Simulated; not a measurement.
# Which line is the isotropic one? ⁷Li in LiMnF₄

LiMnF₄, monoclinic, space group Cc (No. 9). Its Mn ions each carry a spin of 2, and some of their spin density reaches the other nuclei. That density was computed with r²SCAN, relaxed atoms and all moments parallel, and scaled down to the polarisation that a field gives above the ordering temperature, as S(S + 1)/(T − θ), with θ set to zero, which leaves the size of the shifts rough. The spread of the sidebands comes from the dipole fields of the ions. The spectra are drawn for 9.4 T (155.6 MHz) and 330 K, with lines of a set width; real ones are often much broader and then run together.

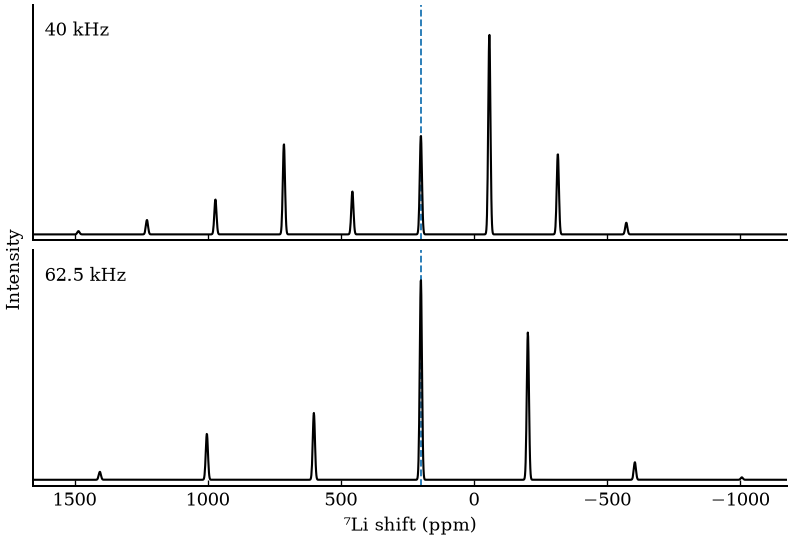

The isotropic line stands at 199 ppm (dashed) in both spectra. All others are sidebands, 257 ppm apart at 40 kHz and 402 ppm at 62.5 kHz, so they move when the rate changes and give themselves away. At 40 kHz a sideband is even stronger than the isotropic line. Orbital shifts and those from an anisotropic g aren't included. Quadrupolar couplings are left out too. The structure is taken as given: this run doesn't tell whether it is the form that the compound takes at room conditions.

Measured cost: 74 s on 4 threads of Arm Neoverse V1, shared host (SCF and fields at the nuclei, r2SCAN, spin-polarised, LiMnF4, 12 atoms, k-mesh 5×5×5, cutoff 500 eV).
